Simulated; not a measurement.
# Charge state +2 of Br_N in GaN (F-43m), part 2 of 2

Aim: the structure, spin and electronic states of Br_N in GaN (F-43m) with charge +2. The model is a cell of 54 host atoms with 1 N taken out and 1 Br put in.

Plane-wave PAW DFT, r2SCAN; relaxation and single points of a defect supercell at fixed charge in a uniform background.

So far: Set-up; Geometry, r2SCAN.

## 2. Geometry, r2SCAN (continued)

Level of this step: plane-wave PAW DFT, r2SCAN; relaxation of all atoms of a defect supercell at fixed charge in a uniform background; PAW set soft_1.

Relaxation path:

| step | energy less that of the first step (eV) | largest force component (eV/Å) |
| --- | --- | --- |
| 1 | 0.0000 | 9.3500 |
| 2 | -7.3193 | 3.9483 |
| 3 | -10.1115 | 0.9162 |
| 4 | -10.3421 | 0.0969 |
| 5 | -10.3448 | 0.0341 |
| 6 | -10.3452 | 0.0011 |

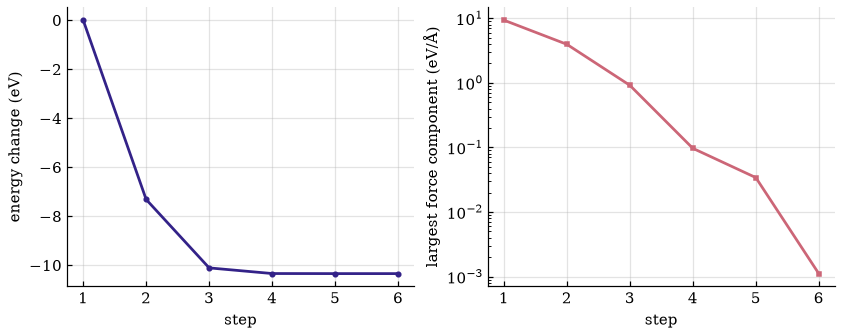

Energy and largest force along the relaxation.

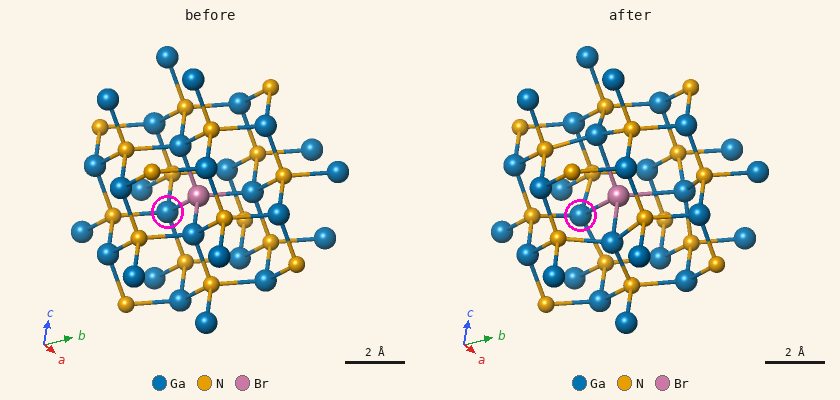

Before and after: the atoms that start within 5 Å of the centre. Ga27, which moves most, is ringed if it is among them.

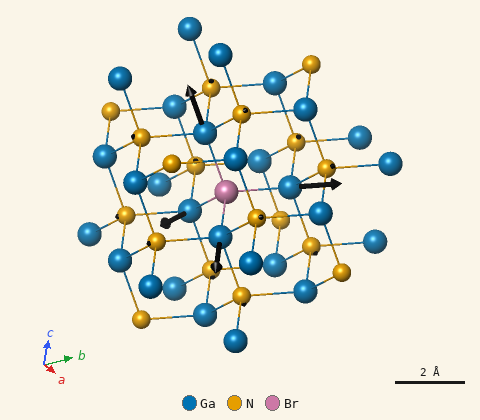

Displacements in the relaxation from the typed sites near the centre, exaggerated, the mean shift taken out; the longest in the cell stands for 0.43 Å.

The atoms that moved most (Å, from the sites as typed, ahead of the random displacement, the mean shift of all atoms taken out):

| atom | dx | dy | dz | length |
| --- | --- | --- | --- | --- |
| Ga27 | -0.246 | -0.246 | -0.246 | 0.426 |
| Ga29 | 0.246 | 0.246 | -0.246 | 0.426 |
| Ga33 | 0.246 | -0.246 | 0.246 | 0.425 |
| Ga45 | -0.245 | 0.246 | 0.246 | 0.425 |
| N34 | 0.023 | 0.015 | 0.023 | 0.035 |
| N30 | 0.023 | 0.023 | 0.015 | 0.035 |
| N46 | 0.015 | 0.023 | 0.023 | 0.035 |
| N22 | -0.023 | 0.014 | -0.023 | 0.035 |

The largest force component ends at 0.0011 eV/Å, within the tolerance of 0.02 eV/Å. The energy fell by 10.35 eV, counted from the randomly displaced start.

Neighbours of Br28 at the end:

| atom | distance (Å) |
| --- | --- |
| Ga27 | 2.373 |
| Ga33 | 2.373 |
| Ga45 | 2.373 |
| Ga29 | 2.373 |
| N26 | 3.212 |
| N10 | 3.212 |
| N22 | 3.212 |
| N32 | 3.212 |
| N16 | 3.212 |
| N44 | 3.212 |
| N12 | 3.212 |
| N24 | 3.213 |
| N40 | 3.213 |
| N34 | 3.213 |
| N30 | 3.213 |
| N46 | 3.213 |

## 3. Single point on the relaxed structure

This run also reports how far each state near the gap is spread.

The input, qp2.point/input.yaml:

```yaml
crystal:
  checkpoint: "../qp2.relax.run"
  host: checkpoint
total_charge: 2
basis:
  ecutwfc: 500
  xc_grid: 2
hamiltonian:
  xc: r2scan
  pseudopotentials: { kind: paw, paw: { folder: soft_1 } }
kpoints:
  mp_grid: { grid: [2, 2, 2], shift: [0.5, 0.5, 0.5] }
scf:
  occupations: { method: fixed }
  max_iter: 60
output:
  forces: true
  eigenvalues: true
  charged_corrections:
    epsilon: 6.0
    static_epsilon: 10.56
    defect_position: [0.416667, 0.416667, 0.416667]
  eigenstates: { localisation: true }
  populations: true
  band_densities: [{ bands: [v1, v1] }, { bands: [c1, c1] }]
  write_density: true
  write_potential: true
  volumetric_format: npy
checkpoint:
  read: "../qp2.relax.run"
  write: "../qp2.point.run"
  compress: false
  write_wavefunctions: false
  write_every: 100000
```

Run with:

```console
$ dft run input.yaml --threads 4 --pin off --max-ram 15073MiB --backend cpu --events-out ev --progress --plain --runs-dir out
```

Numbers of over 12 decimals in the logs are rounded to 6 here.

What it wrote:

```text
[...]
Warning: the atoms were moved onto the symmetric positions of the space group found under crystal.symmetry.tolerance 1.0e-5 (fractional; [...]
Warning: at least one further symmetry operation maps every atom of the structure, as the run holds it, onto an atom to within 3.22e-5 (fractional), and is not used: no operation is sought that the atoms, as the run holds them, miss by more than 2.00e-5, [...]
Warning: checkpoint.read: the run can stay near the saved state's solution: 44 site(s) moved relative to the saved geometry (max |Δs| = 6.207e-6 fractional); [...]
crystal.checkpoint: the structure is that of <dir>, a `relax` run, at its step 6: its result, under r2scan at a charge of 2 e; 54 atoms read, 0 with a starting moment; crystal.structure_sha256 for this input is
[...]
Crystal: 54 atoms, lattice volume = 614.353 Å³
Basis set: ecut = 500 eV, 15593 PW (Γ), exchange–correlation on 144×144×144 points (8 copies of the dense FFT grid, shifted against one another)
Bands: 297, of which v1, the nominal top of the filled ones, is band 243 counted from 1 (242 counted from 0)
Symmetry: 2 space group operations
[...]
k-points: 3 of 8 (time reversal used)
[...]
SCF iter   3: F=-115189.261040 eV  HF=-115189.261040 eV  |F-HF|=4.07e-10  |Δ(HF+E_count)|=  3.20e-10  Δρ=4.13e-7  dr2=1.32e-9  dr2_τ=1.04e-10  ethr=1.00e-12  ⟨swp⟩=5.0  Hψ=4542  notcnv=0
SCF 1 converged in 3 iterations: F = -115189.261040 eV  dr2 = 1.32e-9
[...]
SCF converged after 3 iterations
Free energy (F): -115189.261040 eV
[...]
Internal energy: -115189.261040 eV  (E = F + TS)
E sigma→0 (E₀):  -115189.261040 eV
Fermi energy:    9.635755 eV
[...]
--- Forces (eV/Å), atoms counted from 1 ---
  atom   1  Ga     0.00012914     0.00016047     0.00012914
  atom   2  N     -0.00038911    -0.00036677    -0.00038911
  [... 7 atoms left out ...]
  atom  10  N      0.00002904     0.00011663    -0.00012781
  [... 11 atoms left out ...]
  atom  22  N      0.00017465    -0.00018537     0.00017465
  [... 3 atoms left out ...]
  atom  26  N     -0.00012781     0.00011663     0.00002904
  atom  27  Ga    -0.00018520    -0.00014028    -0.00018520
  atom  28  Br    -0.00090869     0.00109091    -0.00090869
  atom  29  Ga    -0.00022369    -0.00001034    -0.00011032
  [... 3 atoms left out ...]
  atom  33  Ga     0.00046668    -0.00057906     0.00046668
  [... 6 atoms left out ...]
  atom  40  N      0.00009561    -0.00013032     0.00030228
  [... 3 atoms left out ...]
  atom  44  N     -0.00019732     0.00004965    -0.00013962
  atom  45  Ga    -0.00011032    -0.00001034    -0.00022369
  [... 9 atoms left out ...]
  max |Σ_I F_I| component: 1.98e-3 eV/Å
--- Charged-cell corrections in eV (Makov–Payne, q = +2.000 e, ε = 6.000 of the electrons, 10.560 with the ions) ---
[...]
E_corr1          = +1.630788  (monopole, q²α_M/2εL)
  F Makov-Payne    = n/a  (the rows are of the electrons' constant alone; dft place-levels tells what screens the charge)
[...]
--- Band table (eV) ---
[...]
[... further k-points left out ...]
--- Löwdin populations: 54 sites ---
  site symbol       q [e]
     0     Ga     12.1369
     1      N      5.7852
  [... 7 atoms left out ...]
     9      N      5.7905
  [... 11 atoms left out ...]
    21      N      5.7905
  [... 3 atoms left out ...]
    25      N      5.7905
    26     Ga     12.2193
    27     Br      6.6402
    28     Ga     12.2192
  [... 3 atoms left out ...]
    32     Ga     12.2192
  [... 6 atoms left out ...]
    39      N      5.7906
  [... 3 atoms left out ...]
    43      N      5.7906
    44     Ga     12.2192
  [... 9 atoms left out ...]
  spilling = 0.001671 (of n_electrons = 486.000000)
--- Band densities, each state counted as filled ---
  window                                       electrons  max residual (eV)  cut levels
  bands: [v1, v1]                               2.000000             2.6e-9           1
  bands: [c1, c1]                               2.000000             1.4e-4           0
```

Elapsed: 72 s, on 4 threads of Arm Neoverse V1, shared host; peak memory 3.4 GiB; 4.7 min of CPU time.

The column dr2 measures how far the density is from self-consistency, as an energy; F and HF (Harris–Foulkes) agree once it is small.

From eigenstates.tsv, first k-point; energies on the run's zero. The participation number counts the atoms that a state is spread over, of 54; bands count from 0.

| spin | band | energy (eV) | occupation | participation | largest share on | share |
| --- | --- | --- | --- | --- | --- | --- |
| both | 237 | 8.939 | 2.00 | 29.2 | N48 | 0.08 |
| both | 238 | 8.952 | 2.00 | 26.5 | N54 | 0.08 |
| both | 239 | 9.166 | 2.00 | 35.8 | N4 | 0.04 |
| both | 240 | 9.166 | 2.00 | 35.8 | N8 | 0.04 |
| both | 241 | 9.636 | 2.00 | 31.6 | N14 | 0.05 |
| both | 242 | 9.636 | 2.00 | 31.6 | N48 | 0.05 |
| both | 243 | 12.488 | 0.00 | 51.8 | N2 | 0.03 |
| both | 244 | 13.808 | 0.00 | 33.9 | Ga27 | 0.10 |
| both | 245 | 14.002 | 0.00 | 29.2 | Ga33 | 0.11 |
| both | 246 | 14.002 | 0.00 | 29.2 | Ga29 | 0.08 |
| both | 247 | 14.232 | 0.00 | 44.1 | Ga27 | 0.06 |

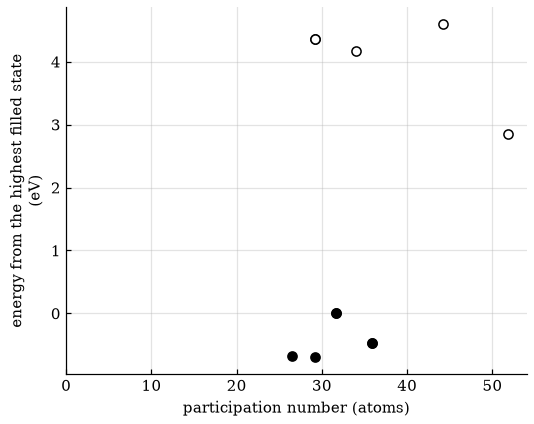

States next to the filling edge at the first k-point: energy against spread. Filled marks are occupied, open marks empty.

Under r2SCAN at the first k-point of a 2×2×2 shifted mesh, the highest filled state is spread over 32 of 54 atoms, and the lowest empty one, 2.85 eV above it, is spread over 52 of 54 atoms.

Löwdin populations of the atoms near the centre, and their excess over far atoms of the same element, which can also hold differences between inequivalent host sites (the log counts sites from 0):

| atom | distance from the centre (Å) | electrons | excess |
| --- | --- | --- | --- |
| Br28 | 0.01 | 6.640 | - |
| Ga27 | 2.37 | 12.219 | 0.075 |
| Ga45 | 2.37 | 12.219 | 0.075 |
| Ga33 | 2.38 | 12.219 | 0.075 |
| Ga29 | 2.38 | 12.219 | 0.075 |
| N26 | 3.21 | 5.791 | 0.003 |
| N22 | 3.21 | 5.791 | 0.003 |
| N44 | 3.21 | 5.791 | 0.003 |

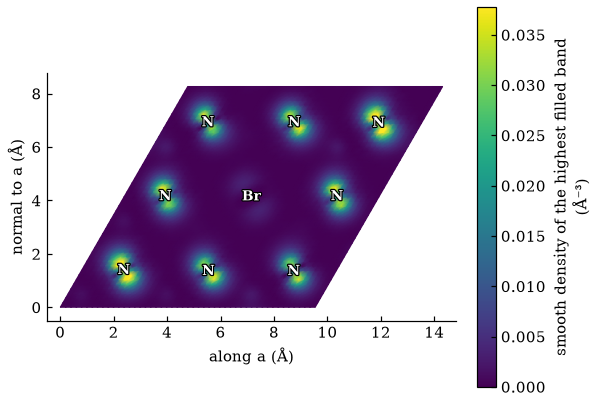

Smooth density of the highest filled band in the ac plane at fractional y = 0.417, through the centre, with atoms of N and Br within 0.45 Å of it.

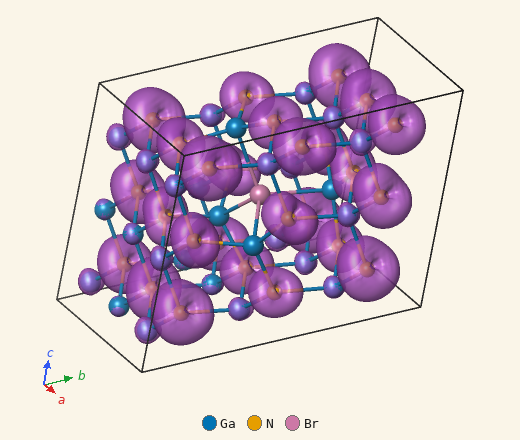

Surface of smooth density of the highest filled band = 0.0069 Å⁻³, which holds about 70 % of the integral of its size.

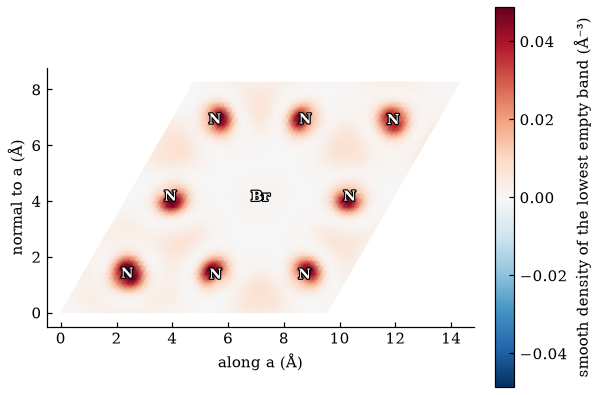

Smooth density of the lowest empty band in the ac plane at fractional y = 0.417, through the centre, with atoms of N and Br within 0.45 Å of it.

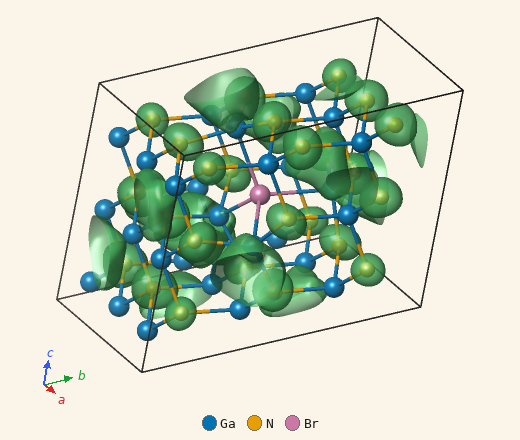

Surface of smooth density of the lowest empty band = 0.0073 Å⁻³, which holds about 50 % of the integral of its size.

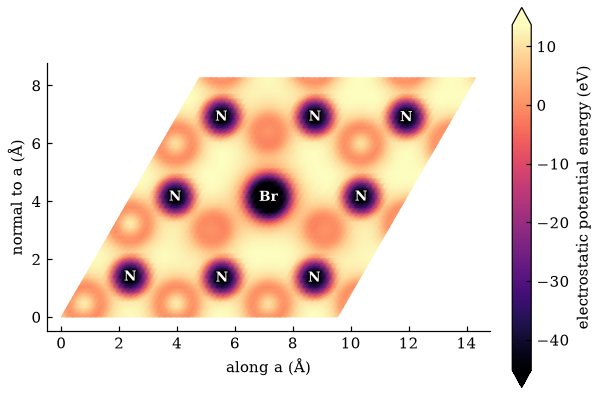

Electrostatic potential energy in the ac plane at fractional y = 0.417, through the centre, with atoms of N and Br within 0.45 Å of it. With pseudopotentials it is smooth inside the atoms' cores, unlike the true potential.

From the caveats of place-levels on the r2SCAN run of this state at a 2×2×2 shifted mesh, each cut to its opening words:

- charge +2: it parts from the run at its places by a charge that spreads by about 2.5 Å along one vector (1.3 Å or more is wide), by its potential at epsilon 6, taken for [...]
- charge +2: its alignment with the host at atomic sites is doubtful: the mean over the far sites moves by -0.1932 eV from their farther parts to their nearer, more than [...]

## 4. What came out

| Property | Result |
| --- | --- |
| charge | +2 |
| total moment | none, the run has no spin polarisation |
| energy gained in the first finished relaxation of this state as set up | 10.35 eV, from the randomly displaced start |
| largest displacement from the ideal sites | 0.43 Å |
| neighbours of Br28 | Ga 2.37, Ga 2.37, Ga 2.37, Ga 2.37, N 3.21, N 3.21, N 3.21, N 3.21, N 3.21, N 3.21, N 3.21, N 3.21, N 3.21, N 3.21 Å |
| move of Br28 off its site | 0.00 Å |
| highest filled state at the first k-point | spread over 32 of 54 atoms |
| lowest empty state at the first k-point | 2.85 eV above it, spread over 52 of 54 atoms |

At charge +2 the cell relaxes by 10.35 eV from its start (a figure that depends in part on that start) in its first finished relaxation; after the last one (r2SCAN) atoms stand up to 0.43 Å from the ideal sites; at the first k-point the highest filled state is spread over 32 of 54 atoms and the lowest empty one lies 2.85 eV above it. place-levels (r2SCAN) holds charge +2 at 0 μB, and puts (+2/+1) at 2.27 eV (with band filling) above the valence top, with a gap of 2.17 eV. The energy fell by 10.345 eV from the randomly displaced start; against the sites as typed, Ga27 ends farthest off, by 0.43 Å, once the mean shift is taken out. Against a neutral run at the same places, place-levels reads the difference in charge as wide (2.54 Å where it is widest against the cell, wide from 1.35 Å); the carrier so read can be that of either run. Keep in mind: r2SCAN makes the gap too small and tends to spread out bound carriers.

[Logs are printed without paths, hosts, clocks, repeated set-up lines and the standing remarks that a program may print on its own settings, such as how far it seeks lower states.]

[Hosts, paths, dates, database ids (printed as entryN), source tags and the programs' standing remarks are cut or masked in the printed files.]

[A defect's name tells the site on which it was built; relaxed atoms can leave that site.]

[For some hosts the program warned that the k-mesh of the response run may be too coarse for force constants and the static dielectric constant; such warnings are not shown here.]
